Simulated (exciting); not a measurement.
# The F K edge of KF: the core exciton

KF, cubic, space group Pm3̄m (No. 221); a = 3.259 Å. The absorbing F atom has eight K at 2.82 Å and six F at 3.26 Å as nearest neighbours. The F K edge comes from the Bethe–Salpeter equation on LDA bands in exciting, an all-electron program, with 20 empty bands on 5 × 5 × 5 k-points and a Lorentzian half width of 0.45 eV. The legend names which part of the interaction between the excited electron and the core hole is kept.

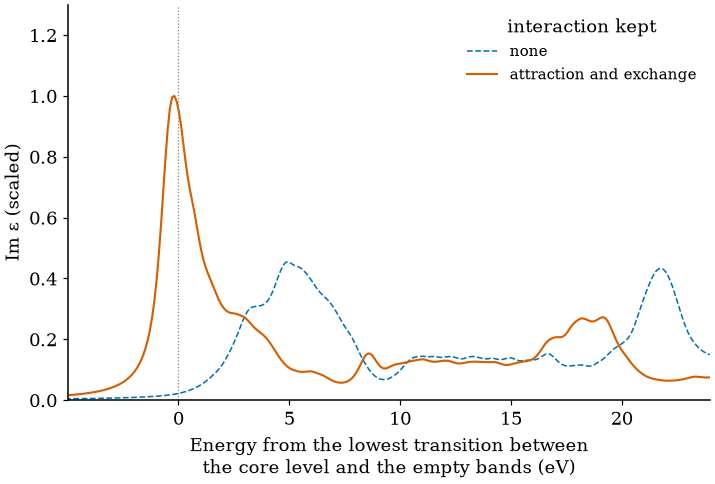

In the range drawn the curve without any interaction is highest at 4.9 and 21.7 eV, the one with the full interaction at −0.2 eV. Of the absorption drawn, the part below 3 eV rises from 7 to 47 %: the attraction between the electron and the hole moves weight down. The first bright line lies 0.7 eV below the plot's zero: there the electron is bound to the core hole, though the broadening merges the line with its neighbours. On 125 k-points such energies aren't converged. Fine structure above the first lines is partly a ripple of the mesh. This is not the usual form of KF, which has the space group Fm3̄m.

Values given without a source come from calculations.

Wall times in the study that this comes from, which may hold more runs than are used here (exciting, LDA, LAPW, KF, 2 atoms, k-mesh 5×5×5), on shared hosts:

| run | empty bands | hardware | runs | wall time |
| --- | --- | --- | --- | --- |
| SCF | – | 2 MPI ranks of Arm Neoverse V1 | 2 | 10 to 12 s each |
| core-level BSE | 20 | 2 MPI ranks of Arm Neoverse V1 | 1 | 17 min |
| independent-particle core spectrum, from stored matrix elements | 20 | 2 threads of Arm Neoverse V1 | 1 | 1.5 s |

Each time is that of one step. Some steps read the files of earlier runs, which need not all be listed here.
